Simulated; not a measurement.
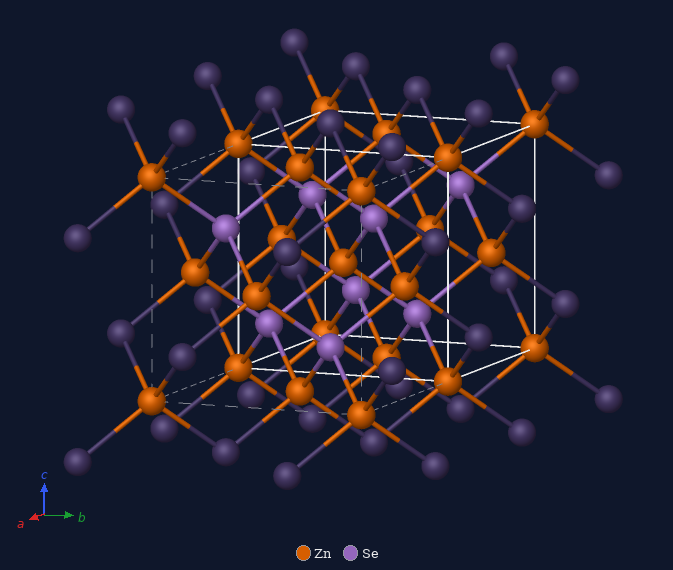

We look at a ball-and-stick model of the crystal slightly off an axis. A 2×1×1 array of cells is drawn; the conventional unit cell has the solid edges. Outside the box, the atoms bonded to those within are drawn, in fainter colours. Cell: a = 5.668 Å, b = 5.668 Å, c = 5.668 Å, α = 90.00°, β = 90.00°, γ = 90.00°.

Characterise what is shown.

Formula: ZnSe. Its lattice is face-centred cubic, its space group F-43m (No. 216). Among the common structure types it is zinc blende (sphalerite type). With Z = 4, the cell contains 4 Zn, 4 Se. Zn is linked to four Se in a tetrahedral arrangement at about 2.5 Å. About every Se there are four Zn in a tetrahedral arrangement at about 2.5 Å. The bonds build a three-dimensional framework.

The structure comes from a structure as deposited in the Crystallography Open Database. Earlier steps of the study may have refined or changed the cell and positions. It was set up as input for a calculation with the program.

Run time: the run behind this (2 atoms in its input) lasted 1.2 s of wall time on one thread of Intel Xeon Platinum 8259CL (Skylake/Cascade Lake). The host was shared, and the program was a development build.
